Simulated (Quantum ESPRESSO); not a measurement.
# X-ray absorption near the Ti K edge of TiNi

TiNi in the cubic space group Pm3̄m, with a = 3.015 Å. Nearest to the absorbing atom are eight Ni at 2.61 Å and six Ti at 3.02 Å. Quantum ESPRESSO's XSpectra gave the spectrum, with LDA and dipole transitions into the empty bands. One of the 16 atoms of the repeated cell carries a core hole, and the excited electron sits in the lowest empty state. The lines are broadened by a Lorentzian of 0.47 eV half width that widens to 1.75 eV at 25 eV.

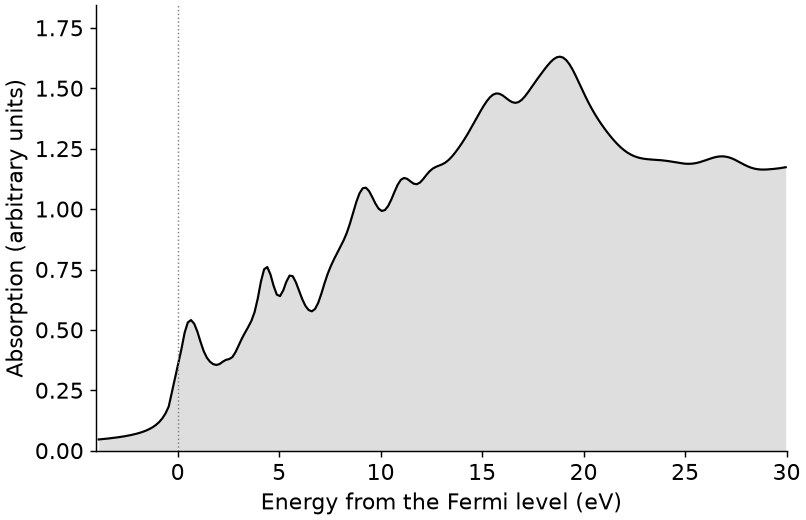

The curve maps the empty p states around the Ti atom, as the electron comes from a 1s level. The curve peaks 18.8 eV above the Fermi level; the next highest stand at 4.4 eV, 9.2 eV, 11.2 eV, 15.7 eV and 26.8 eV (47 %, 67 %, 69 %, 91 % and 75 % of its height). The weak maximum at 0.6 eV lies ahead of the main rise: p character mixed into the empty Ti 3d bands. Quadrupole transitions into the 3d states, which add to the pre-edge, are left out. The holes repeat every 6.0 Å, close enough that they may still act on each other. The run started from a magnetic order, but its moments vanished.

Values given without a source come from calculations.

What the underlying runs cost (TiNi, cutoff 42 Ry), all on 4 MPI ranks of Arm Neoverse V2, shared host:

| program | run | level | atoms | k-mesh | core hole | wall time |
| --- | --- | --- | --- | --- | --- | --- |
| Quantum ESPRESSO's pw.x | SCF | LDA, spin-polarised | 2 | 9×9×9 | – | 5.5 s |
| Quantum ESPRESSO's pw.x | SCF | LDA, spin-polarised | 16 | 4×4×4 | XCH | 3.6 min |
| Quantum ESPRESSO's xspectra.x | absorption spectrum | LDA | 16 | 4×4×4 | XCH | 1.8 min |

Each time is that of one step. Some steps read the files of earlier runs, which need not all be listed here.

[This study's Quantum ESPRESSO runs used version 7.5.]
